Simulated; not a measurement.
# Real and imaginary parts of ε for TiO₂

Rutile (TiO₂), space group P4₂/mnm (No. 136), a = 4.592 Å and c = 2.957 Å. The response was computed with PBEsol and spin–orbit coupling, for independent particles, on a mesh of 6 × 6 × 10 k-points with the bands interpolated in between, with Gaussian lines of 0.17 eV full width.

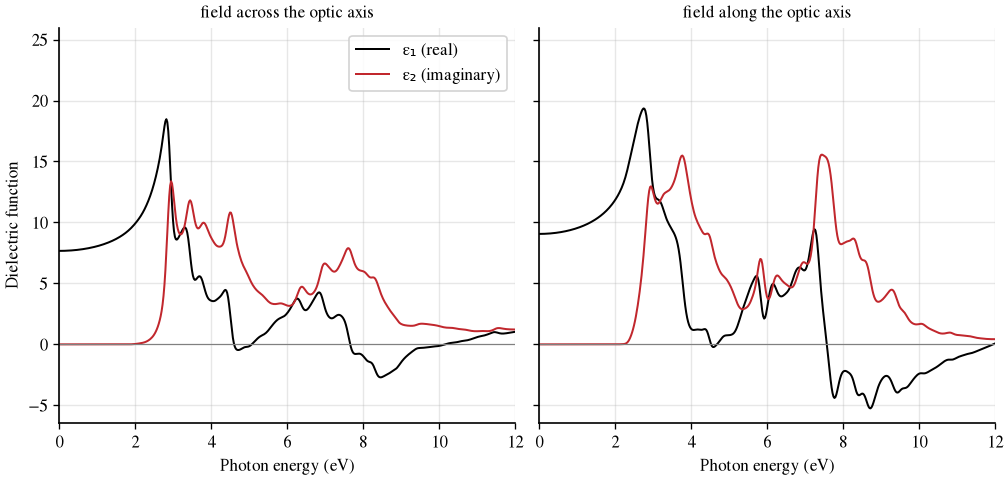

The curve of ε₁ starts from ε∞ = 7.67 with the field across the optic axis, which gives a refractive index of 2.77 for light well below the gap. ε₂ is largest at 3.0 eV, where it reaches 13.4, with further clear peaks at 3.4, 4.5 and 7.6 eV. ε₁ first turns negative at 4.6 eV. With the field along the optic axis, ε₁ starts from 9.06 (an index of 3.01). ε₂ is largest at 7.5 eV (15.6) and almost as large at 3.8 eV, with further clear peaks at 2.9 and 5.8 eV. The smallest vertical gap is 1.87 eV, yet ε₂ stays very small up to about 2.3 eV: the transitions in between are weak.

Excitons are missing, so measured absorption is stronger near its onset. Local fields are left out too. PBEsol as a rule gives too small a gap, so direct absorption probably starts at a higher energy in the real crystal.

The run (SCF, optical response and bands, PBEsol, spin-orbit, TiO2, 6 atoms, k-mesh 5×5×8, cutoff 420 eV, dense mesh 6×6×10) took 13 min on 4 threads of Intel Xeon at 2.50GHz (Skylake/Cascade Lake), shared host.
